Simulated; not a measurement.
# Light absorbed by a sheet of MoSe₂

A sheet of MoSe₂, a = 3.320 Å in the plane. Its cell was built from a single layer of MoS₂, with all S replaced by Se. The run used PBE, from independent transitions between the bands, on a mesh of 9 × 9 × 1 k-points, with Gaussian lines of 0.25 eV full width. The curve is for a free sheet in a vacuum, with light falling on it at a right angle.

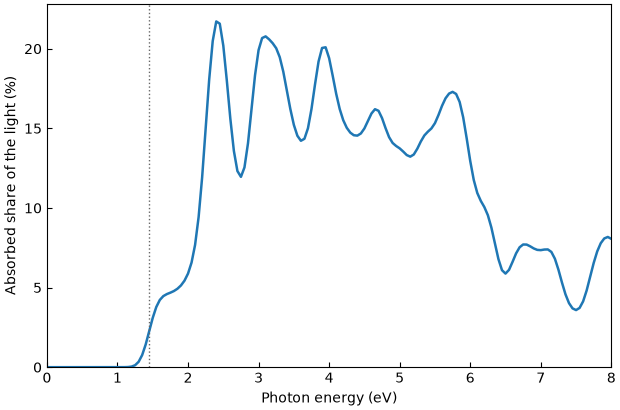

The dotted line marks the smallest vertical gap on the mesh, 1.45 eV. In the range drawn absorption is strongest at 2.4 eV, where the sheet takes up 21.7 % of the light. At 2 eV it absorbs 5.9 %.

Small bumps, above all near the onset, can be left over from the k-mesh. The attraction between electron and hole, which binds excitons especially strongly in sheets, is left out. Local fields are left out too. PBE as a rule gives too small a gap, which the missing attraction, strong in sheets, offsets in part.

Unless a measurement is named, the values are calculated.

The run (SCF and optical response, PBE, MoSe2, 3 atoms, k-mesh 8×8×1, cutoff 420 eV, dense mesh 9×9×1) took 31 s on 4 threads of Arm Neoverse N1, shared host.
